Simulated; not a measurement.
**Field-gradient calculation, with input and output: Rb4CaSe4O14 (part 1 of 2)**

The run: field-gradient calculation of Rb4CaSe4O14 (P1, 23 atoms in the cell). Method and program: DFT, PBE, plane waves, PAW, no spin polarisation.

The structure derives from a Materials Project entry. Figures and captions count atoms from 1; the log counts them from 0 in places.

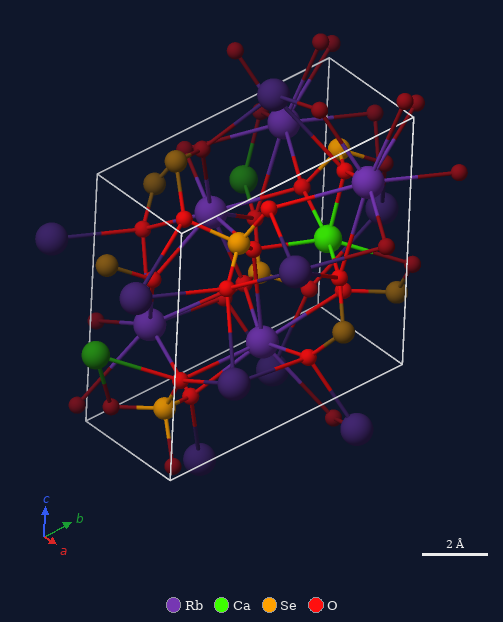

Fig. 1: The structure as given in the input (ball-and-stick view of the cell of the calculation, seen slightly off an axis; neighbours outside the cell are drawn fainter). An atom can appear more than once, as a periodic image.

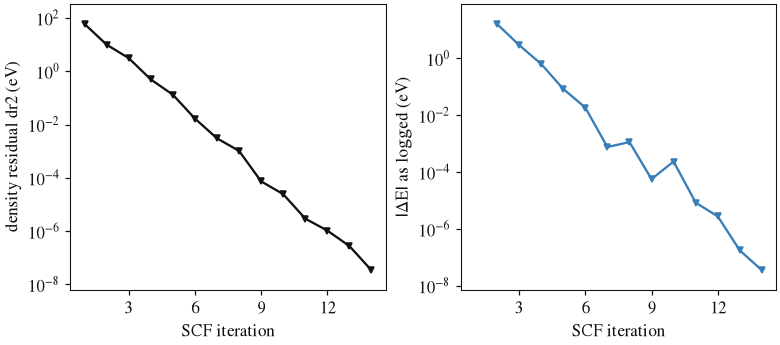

Fig. 2: Convergence of the self-consistent field: density residual dr2 and size of the energy change against the SCF iteration. The residual falls at every step.

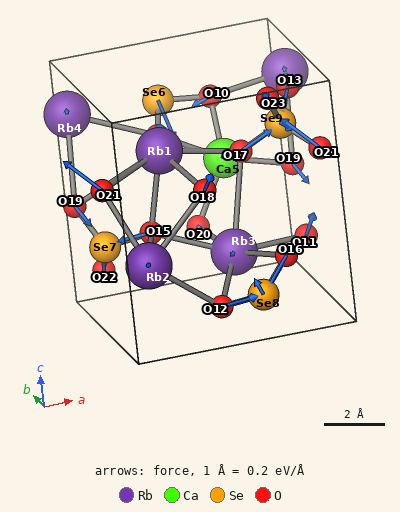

Fig. 3: Forces on the atoms as blue arrows (ball-and-stick view of the cell of the calculation, seen slightly off an axis; atoms are numbered from 1 in the order of the input); the smallest are left out. The largest act on O21 (0.35 eV/Å); O16, O22 (0.32 eV/Å); O12 (0.31 eV/Å); Se6 (0.30 eV/Å), among others. The geometry is not a stationary point of this energy.

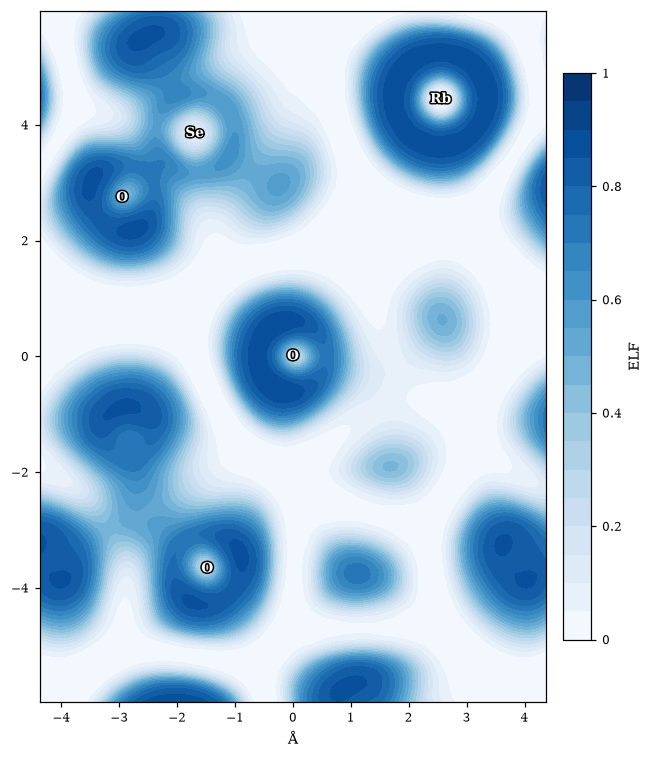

Fig. 4: ELF on the (101̄) plane of the conventional cell. Se–O (1.69 Å): the ELF peaks at about 0.75 between the atoms, which marks a shared but strongly polarised pair. The strong features right at Rb lie inside the PAW spheres (semicore, d or f shells) and say nothing about bonding. In a PAW calculation such maps are meaningful between the atoms, not at the nuclei.

The input and output of the run follow.

**Input**
```yaml
crystal:
  lattice:
    - [7.9102060978, 0.0, 0.0]
    - [1.0462249069, 7.9822397156, 0.0]
    - [1.0680473246, 3.4211565958, 7.3924609652]
  atoms:
    - { symbol: Rb, position: [0.298351, 0.395002, 0.731152] }
    - { symbol: Rb, position: [0.146753, 0.205848, 0.328908] }
    - { symbol: Rb, position: [0.616016, 0.525462, 0.22132] }
    - { symbol: Rb, position: [0.005525, 0.810468, 0.827249] }
    - { symbol: Ca, position: [0.675609, 0.771076, 0.537193] }
    - { symbol: Se, position: [0.441301, 0.892225, 0.786342] }
    - { symbol: Se, position: [0.082041, 0.702811, 0.289477] }
    - { symbol: Se, position: [0.622394, 0.105619, 0.150984] }
    - { symbol: Se, position: [0.837153, 0.317337, 0.771274] }
    - { symbol: O, position: [0.663663, 0.836714, 0.778805] }
    - { symbol: O, position: [0.965395, 0.596915, 0.209757] }
    - { symbol: O, position: [0.471092, 0.276354, 0.083812] }
    - { symbol: O, position: [0.912726, 0.414246, 0.883632] }
    - { symbol: O, position: [0.388214, 0.756791, 0.684538] }
    - { symbol: O, position: [0.26314, 0.568201, 0.352596] }
    - { symbol: O, position: [0.749083, 0.121108, 0.287772] }
    - { symbol: O, position: [0.676661, 0.443095, 0.649555] }
    - { symbol: O, position: [0.411618, 0.108488, 0.620838] }
    - { symbol: O, position: [0.970053, 0.716507, 0.476012] }
    - { symbol: O, position: [0.558364, 0.894025, 0.241987] }
    - { symbol: O, position: [0.978372, 0.219926, 0.667594] }
    - { symbol: O, position: [0.117011, 0.913418, 0.133128] }
    - { symbol: O, position: [0.741133, 0.108361, 0.944411] }
kpoints:
  mp_grid: { grid: [5, 5, 5] }
scf:
  occupations: { method: fermi_dirac, width: 0.05 }
  initial_density: { chi_scale: 0.1 }
hamiltonian:
  xc: pbe
  pseudopotentials: { kind: paw }
output:
  forces: true
  stress: true
  populations: true
  efg:
    quadrupole_moments_barn: { Rb: 0.1335, Ca: -0.0408, O: -0.02558 }
    contact_densities: true
  write_density: true
  write_potential: true
  elf: true
  volumetric_format: npy
```

Launch command:
```bash
dft run input.yaml --threads 2 --pin off --max-ram 5120MiB --backend cpu --events-out ev --progress --plain --runs-dir out
```

**Output**
```
Rb: output.efg is read without spin–orbit coupling, which moves field gradients at and beside such atoms by some per cent and up to a factor of two; PAW files take it under magnetization.noncollinear and magnetization.spin_orbit
Engine: dft, x86_64-unknown-linux-gnu
Pseudopotentials: kind: paw
Pseudopotential: Rb, paw, valence charge 9, recommended cutoff 420 eV (normal), Rb.paw
Pseudopotential: Ca, paw, valence charge 10, recommended cutoff 420 eV (normal), Ca.paw
Pseudopotential: Se, paw, valence charge 16, recommended cutoff 420 eV (normal), Se.paw
Pseudopotential: O, paw, valence charge 6, recommended cutoff 420 eV (normal), O.paw
Functional definition: PBE
  parameter kappa = 0.804
  parameter beta = 0.06672455060314922
  exchange = pbe_x(kappa = kappa, mu = beta*pi^2/3)
  correlation = pbe_c(beta = beta)
Crystal: 23 atoms, lattice volume = 466.769 Å³
Basis set: ecut = 420 eV, 9135 PW (Γ), exchange–correlation on 108×108×120 points (8 copies of the dense FFT grid, shifted against one another)
Bands: 120, of which v1, the nominal top of the filled ones, is band 97 counted from 1 (96 counted from 0)
Symmetry: 1 space group operations
Space group: P1 (ITA 1), of the structure as read, at distance tolerance 7.8e-5 Å
k-points: 63 of 125 (time reversal used)
Non-local potential: Rb, projectors of the file, l = 0: 3, l = 1: 2, l = 2: 2
Non-local potential: Ca, projectors of the file, l = 0: 3, l = 1: 2, l = 2: 2
Non-local potential: Se, projectors of the file, l = 0: 2, l = 1: 2, l = 2: 3, l = 3: 1
Non-local potential: O, projectors of the file, l = 0: 2, l = 1: 2, l = 2: 1
PAW form: soft (Blöchl's): semilocal exchange-correlation on the pseudo side does not see the compensation charge
PAW one-centre angular grid: Rb, 110 points (default); XC on 64 Gauss nodes
PAW one-centre angular grid: Ca, 110 points (default); XC on 64 Gauss nodes
PAW one-centre angular grid: Se, 590 points (default); XC on 64 Gauss nodes
PAW one-centre angular grid: O, 110 points (default); XC on 64 Gauss nodes
Initial density: superposition of atomic densities (chi_scale 0.1, normalization cell, long waves kept (reshape's long-wave potential 0.21 eV rms))
Initial wavefunctions: pseudopotential atomic-orbital guess
Functional: x = pbe(κ = 0.804, μ = 0.2195149727645171), c = pbe(β = 0.06672455060314922)
SCF iter   1: F=—  HF=-44722.273105 eV  |F-HF|=—  |Δ(HF+E_count)|=         —  Δρ=7.81e-2  dr2=5.96e1  ethr=3.10e-3  ⟨swp⟩=8.6  Hψ=39145  notcnv=0  defer=248
preconditioner: auto → Resta (q_TF=auto, 2.357 Å⁻¹)  ε∞=3.5  [insulator: Δε(μ)=1.281 eV  Ē_g=12.792 eV  σ=0.050 eV  W_gap=1.00  n_scr=94 (ndim 8)  ℏωp=20.2 eV  f_vac=0.098  D(μ)=0.00/eV (n_scr^D=0)  ε∞_Penn≈3.5]
SCF iter   2: F=—  HF=-44705.841106 eV  |F-HF|=—  |Δ(HF+E_count)|=    1.64e1  Δρ=3.84e-2  dr2=9.94e0  ethr=3.10e-3  ⟨swp⟩=4.9  Hψ=15620  notcnv=0  defer=802
SCF iter   3: F=—  HF=-44702.876644 eV  |F-HF|=—  |Δ(HF+E_count)|=    2.96e0  Δρ=2.21e-2  dr2=3.12e0  ethr=3.10e-3  ⟨swp⟩=3.8  Hψ=13341  notcnv=0  defer=1090
SCF iter   4: F=—  HF=-44702.236334 eV  |F-HF|=—  |Δ(HF+E_count)|=   6.40e-1  Δρ=9.10e-3  dr2=4.94e-1  ethr=1.61e-3  ⟨swp⟩=7.4  Hψ=17140  notcnv=0  defer=1102
SCF iter   5: F=—  HF=-44702.151590 eV  |F-HF|=—  |Δ(HF+E_count)|=   8.47e-2  Δρ=4.97e-3  dr2=1.32e-1  ethr=2.55e-4  ⟨swp⟩=7.5  Hψ=15166  notcnv=0  defer=1064
SCF iter   6: F=—  HF=-44702.132976 eV  |F-HF|=—  |Δ(HF+E_count)|=   1.86e-2  Δρ=1.81e-3  dr2=1.68e-2  ethr=6.78e-5  ⟨swp⟩=5.3  Hψ=11964  notcnv=0  defer=1052
SCF iter   7: F=—  HF=-44702.133738 eV  |F-HF|=—  |Δ(HF+E_count)|=   7.62e-4  Δρ=8.12e-4  dr2=3.04e-3  ethr=8.66e-6  ⟨swp⟩=2.2  Hψ=11431  notcnv=0  defer=1048
SCF iter   8: F=—  HF=-44702.134879 eV  |F-HF|=—  |Δ(HF+E_count)|=   1.14e-3  Δρ=4.93e-4  dr2=1.03e-3  ethr=1.57e-6  ⟨swp⟩=2.0  Hψ=11482  notcnv=0  defer=1045
SCF iter   9: F=—  HF=-44702.134935 eV  |F-HF|=—  |Δ(HF+E_count)|=   5.67e-5  Δρ=1.25e-4  dr2=7.39e-5  ethr=5.33e-7  ⟨swp⟩=2.0  Hψ=10827  notcnv=0  defer=1045
SCF iter  10: F=—  HF=-44702.134699 eV  |F-HF|=—  |Δ(HF+E_count)|=   2.36e-4  Δρ=7.19e-5  dr2=2.44e-5  ethr=3.81e-8  ⟨swp⟩=2.0  Hψ=11269  notcnv=0  defer=1045
SCF iter  11: F=—  HF=-44702.134708 eV  |F-HF|=—  |Δ(HF+E_count)|=   8.43e-6  Δρ=2.20e-5  dr2=2.95e-6  ethr=1.26e-8  ⟨swp⟩=2.0  Hψ=10715  notcnv=0  defer=1045
SCF iter  12: F=—  HF=-44702.134711 eV  |F-HF|=—  |Δ(HF+E_count)|=   2.77e-6  Δρ=1.46e-5  dr2=1.05e-6  ethr=1.52e-9  ⟨swp⟩=2.0  Hψ=10295  notcnv=0  defer=1045
SCF iter  13: F=—  HF=-44702.134711 eV  |F-HF|=—  |Δ(HF+E_count)|=   1.75e-7  Δρ=7.59e-6  dr2=2.76e-7  ethr=5.41e-10  ⟨swp⟩=2.0  Hψ=10528  notcnv=0  defer=1045
SCF iter  14: F=-44702.134711 eV  HF=-44702.134711 eV  |F-HF|=4.23e-9  |Δ(HF+E_count)|=   3.50e-8  Δρ=2.46e-6  dr2=3.40e-8  ethr=5.15e-11  ⟨swp⟩=23.0  Hψ=72868  notcnv=0
SCF 1 converged in 14 iterations: F = -44702.134711 eV  dr2 = 3.40e-8
  greatest PAW one-centre occupation: 1.000 electrons in one spin orbital (limit 2), on the Se atom at site 8 (counted from 0), in its partial waves of l = 2
SCF converged after 14 iterations
Free energy (F): -44702.134711 eV
Harris-Foulkes:  -44702.134711 eV  (|F-HF|=4.23e-9)
Internal energy: -44702.134711 eV  (E = F + TS)
E sigma→0 (E₀):  -44702.134711 eV
Entropy (-TS):   -0.000000 eV (-0.000 meV/atom)
Fermi energy:    4.147947 eV
--- Per-component energies (eV) ---
  E_band       = -2831.064379
  E_kinetic    = 3956.711640
  E_local      = -24890.959209  (includes V_loc(G=0)·N_el)
  E_nonlocal   = -913.557991
  E_hartree    = 10661.453291
  E_xc         = -2102.772898
  E_vxc        = -2421.400996  (∫ρ·V_xc dr)
  E_paw        = -21215.055587  (= ΣΔE_a)
  E_vpaw       = 115.203180  (= ΣTr[D̂ρ^β])
  E_aug_tail   = 0.031518  (compensation charges beyond the density's cutoff)
  E_ewald      = -10197.985475
  E_smearing   = -0.000000  (= −TS)
  E_closure    = -0.000000  (closes the sum)
  Σ components = -44702.134711   (vs F -44702.134711, Δ=0.00e0)
--- Forces (eV/Å), atoms counted from 1 ---
  atom   1  Rb     0.00401087     0.00199468    -0.01037266
  atom   2  Rb    -0.01588188    -0.02094156     0.01967309
  atom   3  Rb    -0.03115510     0.00477076    -0.03022910
  atom   4  Rb     0.00274431     0.01611309     0.04015441
  atom   5  Ca    -0.00236604     0.01527660     0.02077748
  atom   6  Se     0.08595766    -0.03609775    -0.28977097
  atom   7  Se     0.00943164     0.00125119    -0.01560880
  atom   8  Se    -0.03940070     0.04583586     0.11299554
  atom   9  Se     0.10404974     0.03181133    -0.07841608
  atom  10  O     -0.13096245     0.02668471    -0.05513145
  atom  11  O      0.13236963     0.15755517     0.10040212
  atom  12  O      0.18115224    -0.23208782     0.09912935
  atom  13  O     -0.14970622    -0.21034666    -0.14846187
  atom  14  O      0.08079752     0.13235414     0.03454756
  atom  15  O     -0.20906322     0.11154370    -0.05309083
  atom  16  O     -0.21847454    -0.09244342    -0.21002253
  atom  17  O      0.20816225    -0.08535335     0.13790905
  atom  18  O      0.01209724    -0.12995443     0.14875521
  atom  19  O      0.07766049    -0.08389936    -0.14012273
  atom  20  O      0.13880403     0.23006334    -0.12035785
  atom  21  O     -0.17190317     0.24311525     0.18142168
  atom  22  O     -0.06337921    -0.21136237     0.23275531
  atom  23  O     -0.00498089     0.08415590     0.02303154
  max |Σ_I F_I| component: 3.90e-5 eV/Å
--- Stress (GPa, compression-positive) ---
       -0.643476       0.054146      -0.137512
        0.054146      -0.729238      -0.049575
       -0.137512      -0.049575      -0.476315
  P = ⅓ Tr σ = -0.6163 GPa (-6.163 kbar)
```

Cost: the run behind this (23 atoms in its input) took 12 min of wall time on 2 threads of Intel Xeon at 2.5 GHz (Skylake/Cascade Lake), with a peak memory of 2.5 GiB. The host was shared, so the time is rough. The program was a development build.
